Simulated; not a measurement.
# How the atoms sit in Hf₂S

Hf₂S in the hexagonal space group P6₃/mmc, a = 3.345 Å and c = 11.672 Å. This is the relaxed structure, by PBEsol.

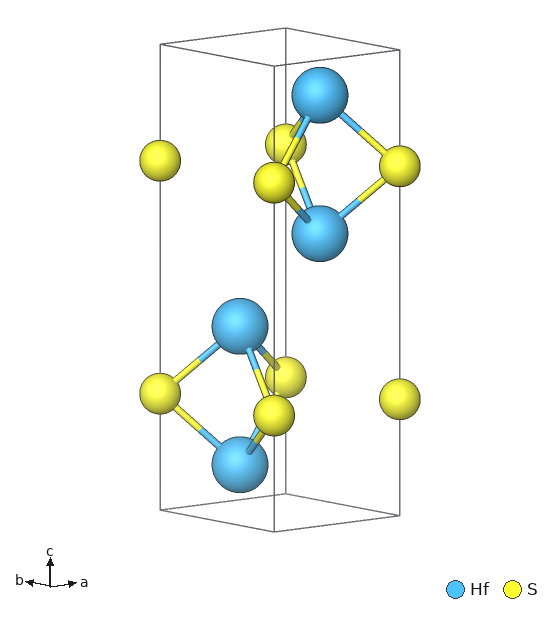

Thin lines mark the conventional cell.

Around each Hf lie three S, 2.60 Å away. Each S is bound to six Hf. The bonds drawn link the atoms into layers; none run from one layer to the next.

The conventional cell holds 2 formula units in 113.1 Å³, which makes a density of 11.42 g/cm³. Whether Hf₂S takes this structure at room conditions isn't tested here.

The run (cell relaxation, PBEsol, Hf2S, 6 atoms, k-mesh 13×13×4, cutoff 420 eV) took 4 min on 1 thread of AMD EPYC 7R43 (Zen 3), shared host.
